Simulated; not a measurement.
## Molecular dynamics of CH$_{8}$BCl$_{2}$NSi (part 1 of 2)

- system: CH$_{8}$BCl$_{2}$NSi, SMILES C[B-](Cl)(Cl)[NH2+][SiH3]
- method: RKS r2SCAN-rvv10/def2-SVP

The geometry comes from this level: PBE0-D4/def2-TZVP.

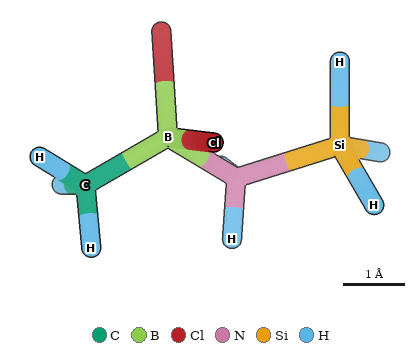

Fig. 1: The structure as given in the input (stick view, seen at an oblique angle).

The input:
```yaml
crystal:
  periodic: [false, false, false]
  atoms:
    - {symbol: C, position_ang: [-1.148480, -1.581348, 0.852177]}
    - {symbol: B, position_ang: [-0.678554, -0.095713, 0.560174]}
    - {symbol: Cl, position_ang: [0.248122, 0.670481, 1.986821]}
    - {symbol: Cl, position_ang: [-2.046503, 1.003645, -0.039567]}
    - {symbol: N, position_ang: [0.405573, -0.070418, -0.649422]}
    - {symbol: Si, position_ang: [1.337415, 1.495685, -0.804946]}
    - {symbol: H, position_ang: [-0.317226, -2.222723, 1.165018]}
    - {symbol: H, position_ang: [-1.626917, -2.038331, -0.020674]}
    - {symbol: H, position_ang: [-1.882130, -1.591223, 1.660759]}
    - {symbol: H, position_ang: [1.056384, -0.838148, -0.489984]}
    - {symbol: H, position_ang: [-0.096567, -0.283432, -1.509338]}
    - {symbol: H, position_ang: [2.588409, 1.324106, -0.042389]}
    - {symbol: H, position_ang: [1.647521, 1.572150, -2.256054]}
    - {symbol: H, position_ang: [0.500252, 2.626066, -0.383875]}
basis:
  gaussian: {orbitals: def2-SVP}
hamiltonian: {xc: {name: r2SCAN}, dispersion: rvv10}
md: {timestep: 1 fs, n_steps: 20, ensemble: nve, temperature: 1500, initial_velocities: maxwell_boltzmann, seed: 672}
```

Hardware: 4 threads of AMD EPYC, 15 GiB of memory available, shared host.

Launched with:
```bash
dft run in.yaml --threads 4 --pin off --events-out ev --progress --plain --max-ram 11315MiB
```

The program's output:
```
Functional definition: r2SCAN+rVV10
  name "r2SCAN+rVV10"
  cite "Furness, Kaplan, Ning, Perdew & Sun, J. Phys. Chem. Lett. 11, 8208 (2020) doi:10.1021/acs.jpclett.0c02405"
  cite "Furness, Kaplan, Ning, Perdew & Sun, J. Phys. Chem. Lett. 11, 9248 (2020) doi:10.1021/acs.jpclett.0c03077"
  cite "Vydrov & Van Voorhis, J. Chem. Phys. 133, 244103 (2010) doi:10.1063/1.3521275"
  cite "Sabatini, Gorni & de Gironcoli, Phys. Rev. B 87, 041108(R) (2013) doi:10.1103/PhysRevB.87.041108"
  cite "Ning et al., Phys. Rev. B 106, 075422 (2022) doi:10.1103/PhysRevB.106.075422"
  parent "r2scan"
  parameter k0 = 0.174
  parameter k1 = 0.065
  parameter a1 = 4.9479
  exchange = r2scan_x(k0 = k0, k1 = k1, a1 = a1)
  correlation = r2scan_c + rvv10(11.95, 0.0093)
1534 factors; their error is unknown
mean field evaluation 1: about -36231.5369 eV, gradient 6.3e1 eV
mean field evaluation 2: about -36221.2772 eV, gradient 8.8e1 eV
mean field evaluation 4: about -36240.4914 eV, gradient 4.5e0 eV
mean field evaluation 8: about -36240.5426 eV, gradient 6.7e-2 eV
mean field evaluation 16: about -36240.4543 eV, gradient 4.8e-5 eV
mean field -36240.45434832 eV, -1331.8121326385 hartree, gradient 4.8e-5 eV, S^2 0.000000; 0 other end points of the search recorded, 0 dependent functions left out
the calculation of the forces begins
reference -36240.45435883 eV, -1331.8121330247 hartree; 37, 37 occupied and 99, 99 virtual orbitals, 1534 factors
md step     0: t =     0.00 fs  T =  1500.0 K  F+E_penalty+E_count = -36240.45434832 eV  E_kin = 2.326680 eV  conserved = -36238.12766834 eV  (28 SCF iters)
these checks for a lower state are left out or cut short: starts, cluster_reference, orbital_swaps, neighbouring_geometries, increment
1534 factors; their error is unknown
mean field -36240.23033435 eV, -1331.8039002771 hartree, gradient 2.4e-5 eV, S^2 0.000000; 0 other end points of the search recorded, 0 dependent functions left out
[... from here on the field's lines of each further geometry are left out, up to the last ...]
md step     1: t =     1.00 fs  T =  1376.0 K  F+E_penalty+E_count = -36240.23033435 eV  E_kin = 2.134278 eV  conserved = -36238.09605592 eV  (30 SCF iters)
md step     2: t =     2.00 fs  T =  1098.1 K  F+E_penalty+E_count = -36239.77651504 eV  E_kin = 1.703243 eV  conserved = -36238.07327188 eV  (30 SCF iters)
md step     3: t =     3.00 fs  T =   882.7 K  F+E_penalty+E_count = -36239.43631592 eV  E_kin = 1.369139 eV  conserved = -36238.06717698 eV  (31 SCF iters)
md step     4: t =     4.00 fs  T =   805.1 K  F+E_penalty+E_count = -36239.31758514 eV  E_kin = 1.248800 eV  conserved = -36238.06878563 eV  (30 SCF iters)
md step     5: t =     5.00 fs  T =   848.3 K  F+E_penalty+E_count = -36239.39314240 eV  E_kin = 1.315746 eV  conserved = -36238.07739648 eV  (32 SCF iters)
md step     6: t =     6.00 fs  T =   917.5 K  F+E_penalty+E_count = -36239.52051403 eV  E_kin = 1.423105 eV  conserved = -36238.09740895 eV  (31 SCF iters)
md step     7: t =     7.00 fs  T =   865.8 K  F+E_penalty+E_count = -36239.44138812 eV  E_kin = 1.343029 eV  conserved = -36238.09835932 eV  (32 SCF iters)
md step     8: t =     8.00 fs  T =   785.2 K  F+E_penalty+E_count = -36239.26981082 eV  E_kin = 1.217923 eV  conserved = -36238.05188766 eV  (31 SCF iters)
md step     9: t =     9.00 fs  T =   930.5 K  F+E_penalty+E_count = -36239.54429836 eV  E_kin = 1.443344 eV  conserved = -36238.10095457 eV  (31 SCF iters)
md step    10: t =    10.00 fs  T =  1015.3 K  F+E_penalty+E_count = -36239.69472809 eV  E_kin = 1.574805 eV  conserved = -36238.11992298 eV  (30 SCF iters)
md step    11: t =    11.00 fs  T =   829.9 K  F+E_penalty+E_count = -36239.37416597 eV  E_kin = 1.287327 eV  conserved = -36238.08683856 eV  (29 SCF iters)
md step    12: t =    12.00 fs  T =   617.3 K  F+E_penalty+E_count = -36239.01844135 eV  E_kin = 0.957521 eV  conserved = -36238.06092056 eV  (31 SCF iters)
md step    13: t =    13.00 fs  T =   610.8 K  F+E_penalty+E_count = -36239.01215215 eV  E_kin = 0.947410 eV  conserved = -36238.06474188 eV  (32 SCF iters)
md step    14: t =    14.00 fs  T =   793.4 K  F+E_penalty+E_count = -36239.31357412 eV  E_kin = 1.230698 eV  conserved = -36238.08287643 eV  (32 SCF iters)
md step    15: t =    15.00 fs  T =   998.4 K  F+E_penalty+E_count = -36239.64593804 eV  E_kin = 1.548572 eV  conserved = -36238.09736595 eV  (32 SCF iters)
md step    16: t =    16.00 fs  T =  1059.9 K  F+E_penalty+E_count = -36239.75626344 eV  E_kin = 1.643986 eV  conserved = -36238.11227711 eV  (32 SCF iters)
md step    17: t =    17.00 fs  T =   879.9 K  F+E_penalty+E_count = -36239.46090592 eV  E_kin = 1.364838 eV  conserved = -36238.09606772 eV  (32 SCF iters)
md step    18: t =    18.00 fs  T =   681.9 K  F+E_penalty+E_count = -36239.10622565 eV  E_kin = 1.057699 eV  conserved = -36238.04852634 eV  (30 SCF iters)
md step    19: t =    19.00 fs  T =   742.1 K  F+E_penalty+E_count = -36239.24713603 eV  E_kin = 1.151033 eV  conserved = -36238.09610281 eV  (32 SCF iters)
the calculation of the forces begins
reference -36239.34277040 eV, -1331.7712829034 hartree; 37, 37 occupied and 99, 99 virtual orbitals, 1534 factors
1534 factors; their error is unknown
mean field evaluation 192: about -36239.3428 eV, gradient 1.1e-3 eV
mean field -36239.34275961 eV, -1331.7712825071 hartree, gradient 1.1e-5 eV, S^2 0.000000; 1 other end points of the search recorded, 0 dependent functions left out
the calculation of the forces begins
reference -36239.34277040 eV, -1331.7712829034 hartree; 37, 37 occupied and 99, 99 virtual orbitals, 1534 factors
md step    20: t =    20.00 fs  T =   803.7 K  F+E_penalty+E_count = -36239.34275961 eV  E_kin = 1.246645 eV  conserved = -36238.09611456 eV  (30 SCF iters)
```

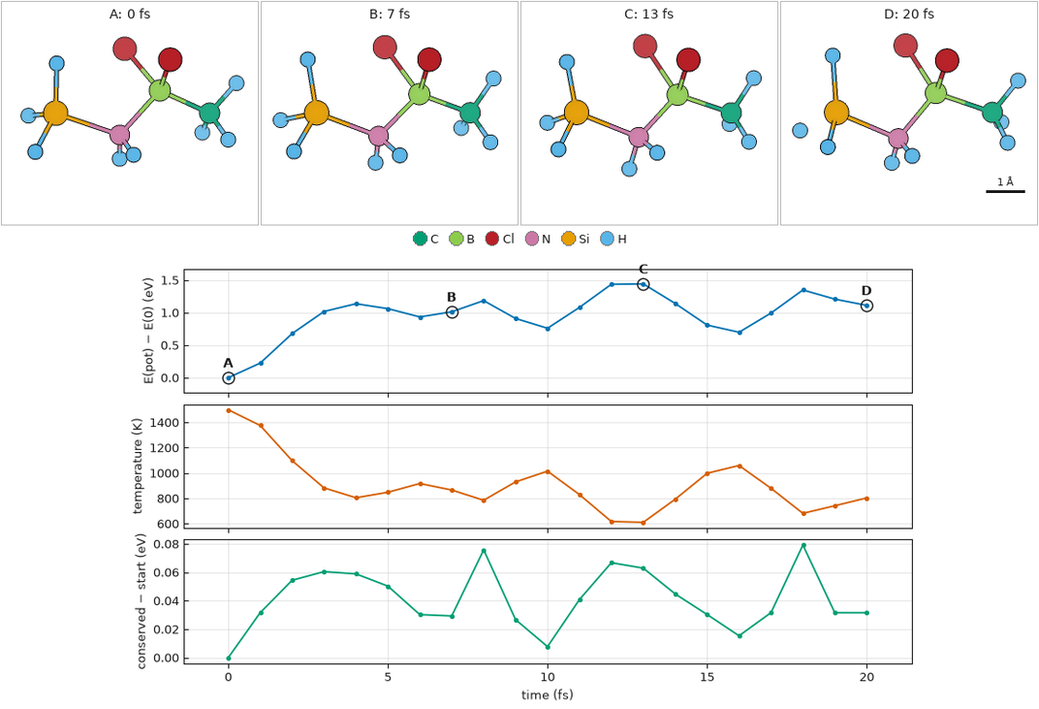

Fig. 2: Frames of the molecular dynamics (ball-and-stick, seen at a tilt) above the curves, on which the letters mark them. The trajectory kept here has 21 frames over 20 fs. The temperature starts at 1500 K, ranges from 611 to 1500 K and averages 821 K over the second half. The potential energy ends 1.112 eV above its first value. The conserved quantity stays within 0.079 eV. After an unweighted best fit of the last frame on the first, the root-mean-square displacement is 0.31 Å, and H7 has moved furthest (0.56 Å).

```
Total energy: -36239.34277040 eV, -1331.7712829034 hartree
Atom 0 at    -1.254358    -1.606634     0.843081 Å, force    -0.465250     1.284745    -0.800248 eV/Å
Atom 1 at    -0.501306    -0.162289     0.612286 Å, force    -1.755896    -0.554350     0.418607 eV/Å
Atom 2 at     0.262389     0.625419     2.174017 Å, force    -0.192027    -0.478438    -1.331580 eV/Å
Atom 3 at    -2.002028     1.056450    -0.130458 Å, force     1.526286    -0.675630     0.279602 eV/Å
Atom 4 at     0.527846    -0.176034    -0.629317 Å, force     1.139567     1.873595     2.378339 eV/Å
Atom 5 at     1.203631     1.572677    -0.937396 Å, force     2.045584    -0.201682     0.755925 eV/Å
Atom 6 at    -0.827313    -2.373407     1.452644 Å, force     1.235324    -0.748296     0.499491 eV/Å
Atom 7 at    -1.606082    -2.083306    -0.104764 Å, force     0.241133     0.299438     0.269184 eV/Å
Atom 8 at    -2.170876    -1.404047     1.408649 Å, force    -0.322795     0.326389    -0.040979 eV/Å
Atom 9 at     1.304671    -0.848955    -0.508446 Å, force    -0.417690     0.188679    -0.098245 eV/Å
Atom 10 at     0.013938    -0.353373    -1.443868 Å, force    -1.247932    -0.996439    -1.726015 eV/Å
Atom 11 at     2.823924     1.244680    -0.431612 Å, force    -2.385260     0.778806    -0.858472 eV/Å
Atom 12 at     1.107089     1.653368    -2.465635 Å, force     0.096415     0.076294     0.786832 eV/Å
Atom 13 at     0.547692     2.778922    -0.209919 Å, force     0.502541    -1.173111    -0.532441 eV/Å
Dipole moment:     0.789628    -0.315859    -0.812489 e Å
```

Trajectory as extended XYZ (Å, eV, eV/Å), 15 of the 21 frames kept, from step=0 to step=20:
```
14
Properties=species:S:1:pos:R:3:forces:R:3 step=0 time_fs=0.0 energy=-36240.45435 temperature=1500.0
C    -1.1485   -1.5813    0.8522    0.1261   0.1688  -0.1114
B    -0.6786   -0.0957    0.5602   -0.1472  -0.0641   0.0969
Cl    0.2481    0.6705    1.9868    0.1231   0.0778   0.1767
Cl   -2.0465    1.0036   -0.0396   -0.1160   0.1248  -0.0974
N     0.4056   -0.0704   -0.6494   -0.0775   0.0820   0.1563
Si    1.3374    1.4957   -0.8049    0.1338   0.2595   0.0034
H    -0.3172   -2.2227    1.1650    0.2250  -0.1903   0.0956
H    -1.6269   -2.0383   -0.0207   -0.1443  -0.1374  -0.2358
H    -1.8821   -1.5912    1.6608   -0.2136   0.0086   0.2350
H     1.0564   -0.8381   -0.4900    0.2002  -0.2926   0.0178
H    -0.0966   -0.2834   -1.5093   -0.1750  -0.1313  -0.2923
H     2.5884    1.3241   -0.0424    0.1185  -0.0073   0.0490
H     1.6475    1.5721   -2.2561    0.0224  -0.0008  -0.1260
H     0.5003    2.6261   -0.3839   -0.0754   0.1024   0.0323
14
Properties=species:S:1:pos:R:3:forces:R:3 step=1 time_fs=1.0 energy=-36240.23033 temperature=1376.0
C    -1.1576   -1.5775    0.8459    0.8909  -0.2226   0.7256
B    -0.6644   -0.1150    0.5607   -0.2378   0.5498   0.1130
Cl    0.2493    0.6694    1.9978    0.0409  -0.0409   0.0190
Cl   -2.0467    1.0074   -0.0442    0.1427  -0.0383  -0.0605
N     0.4107   -0.0693   -0.6478    2.1095  -2.1140   1.2845
Si    1.3259    1.4972   -0.8126    1.2562   0.7148   0.6078
H    -0.2951   -2.2154    1.1762   -0.5377   0.1894  -0.0470
H    -1.6229   -2.0453   -0.0083   -0.3532  -0.3472  -0.6974
H    -1.9073   -1.5503    1.6466   -0.0025  -0.1121   0.1601
H     1.1238   -0.9083   -0.5119   -1.6343   2.0167  -0.2223
H    -0.0968   -0.3103   -1.4721   -0.6751  -0.2290  -1.2133
H     2.6688    1.3271   -0.0341   -1.0863   0.1016  -0.6055
H     1.6531    1.5819   -2.2721   -0.1012  -0.0340   0.0858
H     0.5169    2.6790   -0.3649    0.1879  -0.4340  -0.1498
14
Properties=species:S:1:pos:R:3:forces:R:3 step=3 time_fs=3.0 energy=-36239.43632 temperature=882.7
C    -1.1734   -1.5707    0.8356    1.2058  -0.9106   1.4490
B    -0.6368   -0.1517    0.5620   -0.3309   1.7000   0.1305
Cl    0.2516    0.6672    2.0199   -0.0976  -0.2616  -0.2725
Cl   -2.0469    1.0149   -0.0534    0.5548  -0.2823  -0.0143
N     0.4259   -0.0723   -0.6419    2.5549  -3.6698   0.8239
Si    1.3045    1.5011   -0.8273    2.4284   1.4692   1.0022
H    -0.2717   -2.1933    1.1963   -1.3594   0.4253  -0.1495
H    -1.6259   -2.0700   -0.0056   -0.3231  -0.3230  -0.7489
H    -1.9552   -1.4728    1.6216    0.4538  -0.3568  -0.0980
H     1.2047   -0.9815   -0.5616   -2.5343   3.2521  -0.0121
H    -0.1180   -0.3702   -1.4350   -0.4474   0.0887  -1.0065
H     2.7912    1.3363   -0.0382   -2.2199   0.1458  -1.0943
H     1.6602    1.6000   -2.2999   -0.3083  -0.0914   0.4042
H     0.5571    2.7680   -0.3328    0.4231  -1.1855  -0.4138
14
Properties=species:S:1:pos:R:3:forces:R:3 step=4 time_fs=4.0 energy=-36239.31758 temperature=805.1
C    -1.1799   -1.5682    0.8321    0.8276  -1.2202   1.1753
B    -0.6235   -0.1680    0.5628   -0.3858   2.1942   0.1133
Cl    0.2528    0.6660    2.0308   -0.1473  -0.3596  -0.4022
Cl   -2.0467    1.0185   -0.0581    0.7116  -0.3676   0.0066
N     0.4362   -0.0773   -0.6378    1.7697  -3.9572  -0.1728
Si    1.2950    1.5037   -0.8341    2.7071   1.6620   1.0123
H    -0.2781   -2.1762    1.2043   -1.3473   0.2649  -0.0721
H    -1.6325   -2.0875   -0.0157   -0.0876  -0.0461  -0.3332
H    -1.9737   -1.4387    1.6083    0.5754  -0.4605  -0.1667
H     1.2096   -0.9728   -0.5874   -2.3678   3.1046   0.1777
H    -0.1368   -0.4003   -1.4333    0.1344   0.5227  -0.2105
H     2.8225    1.3430   -0.0552   -2.4067   0.1242  -1.1202
H     1.6598    1.6079   -2.3087   -0.3817  -0.1113   0.4633
H     0.5829    2.7970   -0.3222    0.3983  -1.3500  -0.4707
```
